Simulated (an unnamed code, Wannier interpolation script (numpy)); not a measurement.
# Strain and the Hall conductivities of ZrC, part 2 of 2

Aim: follow the Hall conductivities of ZrC as the cell is strained.

unnamed code; PBE, plane waves, spinors with spin–orbit coupling; Wannier interpolation.

So far, spin Hall conductivity: step 4 (Berry-phase sums) -369; step 7 (sums over the zone) -394.

The database entry behind the starting cell differs from later determinations by our own check (an axis about 0.7 % long against later determinations), so it need not match the best structure at ambient conditions.

### 8. SCF on spinors, the unnamed code

Level of this step: PBE plane-wave DFT on spinors with spin-orbit coupling, PAW potentials (unnamed code).

The cell is changed (axial strain -0.040, counted from the unstrained cell), and the chain is run anew.

The cell differs from the one that the last finished run ended in (c 3.311 → 3.414 Å, α 60.0 → 59.0°, β 60.0 → 59.0°, γ 60.0 → 62.0°; other edges change by under 0.2 %).

The input, input.yaml:

```yaml
crystal:
  lattice:
    - [0.0, 2.41376802, 2.2704]
    - [2.41376802, 0.0, 2.2704]
    - [2.41376802, 2.41376802, 0.0]
  atoms:
    - { symbol: Zr, position: [0.5, 0.5, 0.5] }
    - { symbol: C, position: [0.0, 0.0, 0.0] }
kpoints:
  mp_grid: { grid: [8, 8, 8] }
  band_path:
    path:
      - [0.0, 0.0, 0.0]
      - [0.0, 0.5, 0.5]
      - [0.25, 0.75, 0.5]
      - [0.0, 0.5, 0.0]
      - [0.0, 0.0, 0.0]
      - [0.5, 0.5, 0.0]
    npoints: 15
scf:
  occupations: { method: fermi_dirac, width: 0.05 }
  n_extra_bands: 20
  max_iter: 120
hamiltonian:
  xc: pbe
magnetization:
  noncollinear: true
  spin_orbit: true
output:
  write_bands: true
  eigenvalues: true
checkpoint:
  write: ck
```

Started as:

```console
$ dft run input.yaml --threads 2 --pin off --max-ram 5120MiB --backend cpu --events-out ev --progress --plain --runs-dir out
```

Numbers of over 12 decimals in the logs are rounded to 6 here.

The program printed:

```text
[...]
Crystal: 2 atoms, lattice volume = 26.456 Å³
Basis set: ecut = 420 eV, 519 PW (Γ)
Bands: 36, of which v1, the nominal top of the filled ones, is band 16 counted from 1 (15 counted from 0)
Symmetry: 16 space group operations + 16 with time reversal
[...]
k-points: 59 of 512
Projection manifold: j_resolved (fully-relativistic pseudo-atomic orbitals)
[...]
k-point 0: bands = [... 12 lower, 15.3958, 15.3958, 15.4426, 15.4426, 15.4883, 15.4883, 15.7090, 15.7090, ... 16 higher]
  k-point 1: bands = [... 12 lower, 14.0341, 14.0341, 14.3311, 14.3311, 16.0442, 16.0442, 16.2446, 16.2446, ... 16 higher]
  k-point 2: bands = [... 12 lower, 12.7209, 12.7209, 12.9173, 12.9173, 17.0754, 17.0754, 17.1121, 17.1121, ... 16 higher]
  k-point 58: bands = [... 12 lower, 12.9281, 12.9281, 14.3278, 14.3278, 14.4402, 14.4402, 18.9537, 18.9537, ... 16 higher]
[key lines of the parts left out:]
SCF converged after 7 iterations
Magnetization: |M| = 0.0000 μB,  M = (+0.0000, +0.0000, +0.0000) μB
Free energy (F): -4437.273700 eV
Fermi energy:    14.599969 eV
```

Run time: 7.8 s. Hardware: 2 threads of Arm Neoverse V1, shared host; peak memory 0.46 GiB.

Numbers from this step:

```
Fermi energy : 14.60 eV
```

The run, held to time reversal, converged; its Fermi energy lies at 14.60 eV on this program's zero.

### 9. The Wannier set

The Wannier step is made anew for this run.

Trial orbitals: Zr 5s, Zr 5p, Zr 4d, C 2s and C 2p (26 spinor functions). The windows are counted from the Fermi energy of the run before: outer to 44.5 eV above it, frozen to 3.0 eV.

input.yaml, the sections that differ from step 8:

```yaml
kpoints:
  mp_grid: { grid: [8, 8, 8] }
checkpoint:
  read: ck
output:
  wannier:
    kmesh: [5, 5, 5]
    projections:
      - { species: Zr, l: s, shell: 5 }
      - { species: Zr, l: p, shell: 5 }
      - { species: Zr, l: d, shell: 4 }
      - { species: C, l: s, shell: 2 }
      - { species: C, l: p, shell: 2 }
    seedname: w
    disentanglement: { window: [3.16, 59.08], frozen_window: [3.16, 17.6] }
# crystal, scf, hamiltonian, magnetization: as in step 8
```

The program printed:

```text
[...]
Crystal: 2 atoms, lattice volume = 26.456 Å³
Basis set: ecut = 420 eV, 519 PW (Γ)
Bands: 36, of which v1, the nominal top of the filled ones, is band 16 counted from 1 (15 counted from 0)
Symmetry: 16 space group operations + 16 with time reversal
[...]
k-points: 59 of 512
Projection manifold: j_resolved (fully-relativistic pseudo-atomic orbitals)
[...]
k-point 0: bands = [... 12 lower, 15.3958, 15.3958, 15.4426, 15.4426, 15.4883, 15.4883, 15.7090, 15.7090, ... 16 higher]
  k-point 1: bands = [... 12 lower, 14.0341, 14.0341, 14.3311, 14.3311, 16.0442, 16.0442, 16.2446, 16.2446, ... 16 higher]
  k-point 2: bands = [... 12 lower, 12.7209, 12.7209, 12.9173, 12.9173, 17.0754, 17.0754, 17.1121, 17.1121, ... 16 higher]
  k-point 58: bands = [... 12 lower, 12.9281, 12.9281, 14.3278, 14.3278, 14.4402, 14.4402, 18.9538, 18.9538, ... 16 higher]
[key lines of the parts left out:]
SCF converged after 3 iterations
Magnetization: |M| = 0.0000 μB,  M = (+0.0000, +0.0000, +0.0000) μB
Free energy (F): -4437.273700 eV
Fermi energy:    14.599966 eV
```

The job ended after 25 s (2 threads; peak memory 0.79 GiB).

The run wrote the overlaps, projections and energies for the next step.

### 10. Berry-phase sums

The script again builds its own model from the overlaps and sums it.

The input, berry.in:

```
seed = w
model = projections
fermi_energy = 14.59997
temperature = 300
threads = 2
electrons = 8
meshes = 20 20 20  45 45 45  65 65 65
reduce_mesh = true
outer_window = 3.16 57.11
frozen_window = 3.16 17.60
subspace_iterations = 15
spread_steps = 150
start = atomic
broadening = 0.1
bands_file = bands.tsv
path = 0 0 0  0 0.5 0.5  0.25 0.75 0.5  -0 0.5 -0  0 0 0  0.5 0.5 0
check_window = 1.5
```

Started as:

```console
$ python berry.py berry.in
```

The program printed:

```text
Wannier interpolation of Berry-phase quantities

 bands 70, functions 26, k-points 125 (5 5 5), neighbours 12
 states in the outer window: 56 to 60; frozen: 8 to 18
 subspace: Omega_I = 20.9422 A^2 after 15 iterations; least singular value of the projections 6.08e-02; spread descent 19 steps; share on the trial orbitals 0.9858
 total spread 34.7565 A^2
   n      centre (A)                     spread (A^2)
   1    2.4138    2.4138    2.2704     2.0121
   2    2.4138    2.4138    2.2704     2.0121
   3    2.4138    2.4138    2.2704     2.1075
   4    2.4138    2.4138    2.2704     2.1075
   5    2.4138    2.4138    2.2704     2.1260
   6    2.4138    2.4138    2.2704     2.1260
[...]
sums are averaged over 32 operations of the point group (16 with time reversal)
 Fermi level of the model for 8 electrons at 300 K: 14.5779 eV (-22 meV from the typed one)

 bands on the path within 1.5 eV of the Fermi level: miss against the run's own, r.m.s. 20.6 meV, largest 102 meV (568 levels)
 model ready after 12 s

 anomalous Hall conductivity at the Fermi level (S/cm)
   mesh            T = 0: yz          zx          xy    |  T: yz          zx          xy       seconds   points summed
   20   20   20          0.0         0.0         0.0  |         0.0         0.0         0.0       5.0      8000
   45   45   45          0.0         0.0         0.0  |         0.0         0.0         0.0       5.9      9375
   65   65   65          0.0         0.0         0.0  |         0.0         0.0         0.0      15.1     24500
 mesh 20 20 20: spin Hall z:xy x:yz y:zx     -89.9    -610.9    -610.9; orbital     796.1     705.3     960.5; Nernst   0.000   0.000   0.000
 mesh 45 45 45: spin Hall z:xy x:yz y:zx    -137.5    -591.1    -596.0; orbital     796.3     666.7    1144.8; Nernst   0.000   0.000   0.000
 mesh 65 65 65: spin Hall z:xy x:yz y:zx    -105.1    -586.0    -587.9; orbital     817.1     675.7    1044.6; Nernst   0.000   0.000   0.000
 largest part removed by the averaging on the shifted mesh 20 20 20 (noise of model and mesh): ahc 0, shc 56, ohc 270

 at the Fermi level, T = 300 K: states below 8.000, density of states 0.272 /eV a cell
[...]
plasma energies xx yy zz (eV):    3.169    3.169    3.082
[...]
spin Hall conductivity ((hbar/e) S/cm); rows current, columns field
   x         0.0        0.0        0.0
             0.0        0.0     -586.0
             0.0      587.9        0.0
   y         0.0        0.0      586.0
             0.0        0.0        0.0
          -587.9        0.0        0.0
   z         0.0     -105.1        0.0
           105.1        0.0        0.0
             0.0        0.0        0.0
 orbital (atom-centred) Hall conductivity ((hbar/e) S/cm); rows current, columns field
   x         0.0        0.0        0.0
             0.0        0.0      675.7
             0.0    -1044.6        0.0
   y         0.0        0.0     -675.7
             0.0        0.0        0.0
          1044.6        0.0        0.0
   z         0.0      817.1        0.0
          -817.1        0.0        0.0
             0.0        0.0        0.0
[...]
done after 38 s
```

Run time: 38 s. Hardware: 2 threads; peak memory 0.6 GiB; 67 s of CPU time.

Counting electrons on the dense mesh moves the Fermi energy by -22 meV from the typed one; the mesh and smearing of the self-consistent run and the miss of the model all enter. All sums of the script use the moved value.

The model follows the run's bands within 1.5 eV of the Fermi energy to 21 meV r.m.s. and 102 meV at worst, inside the 50 and 400 meV that were set as limits.

On the meshes from coarse to fine the spin Hall component z:xy at 300 K reads -90, -138 and -105 (hbar/e) S/cm. The last step changes it by about 31 %, so the sum is not converged.

### 11. Trends

```csv
run,spin Hall conductivity ((hbar/e) S/cm),"miss along the path near the Fermi energy, r.m.s. (eV)",core-minutes
unstrained,-369,0.0176,2.3
volume strain -0.030,-394,0.0186,2.4
axial strain -0.040,-105,0.0206,2.4
```

The runs together, line z:xy. Table of spin Hall conductivity, z:xy by shift of the Fermi energy, zero at the neutral filling; values in (hbar/e) S/cm:

```csv
shift of the Fermi energy (eV),unstrained,volume strain -0.030,axial strain -0.040
-1.4,19.5,23.4,12.7
-1.2,12.8,14.7,-2.80
-1.0,0.8,0,-49
-0.8,-22.6,-26.4,-162
-0.6,-77.8,-84.3,-274
-0.4,-418,-453,-317
-0.2,-447,-446,-295
0.0,-369,-394,-105
0.2,-110,-127,-33.7
0.4,-57.5,-60.3,-23.6
0.6,-35.0,-34.4,-20.6
0.8,-32.1,-32,-15.2
1.0,-33.1,-34,-16.7
1.2,18.7,19.5,-1.60
1.4,-7.50,-2.50,-42.2
```

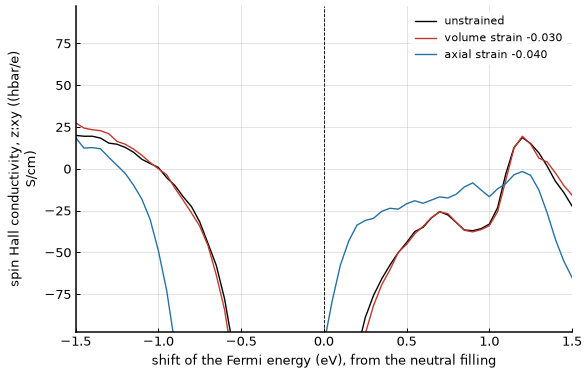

Spin Hall conductivity, z:xy against shift of the Fermi energy.

The three components z:xy, x:yz and y:zx, in (ħ/e) S/cm:

```csv
run,z:xy,x:yz,y:zx
unstrained,-369,-369,-369
volume strain -0.030,-394,-394,-394
axial strain -0.040,-105,-586,-588
```

### 12. Summary of results

```yaml
spin_hall_conductivity_z_xy_unstrained: -369 (hbar/e) S/cm
spin_hall_conductivity_z_xy_volume_strain_minus_0p030: -394 (hbar/e) S/cm
spin_hall_conductivity_z_xy_axial_strain_minus_0p040: -105 (hbar/e) S/cm
```

In words: The component that moves most, z:xy, spans -394 to -105 (ħ/e) S/cm over the 3 runs whose values stand. Atoms moved with the cell and were not relaxed. Axial strain changes the main axis by the stated share at fixed volume. Only the intrinsic part is computed; wherever there are carriers, scattering adds side-jump and skew parts of either sign.

[Logs and program files are shortened in this print: banners, set-up blocks, solver, clock and traceback lines can be left out without a mark of their own.]

[Logs are printed without paths, hosts, clocks, repeated set-up lines and the standing remarks that a program may print on its own settings, such as how far it seeks lower states.]

[Hosts, paths, dates, database ids (printed as entryN), source tags and the programs' standing remarks are cut or masked in the printed files.]

[Where a cell is said to come from a database of computed structures, the database is the Materials Project.]

[Lattice constants of own cells that a recipe calls measured were typed without a cited source.]
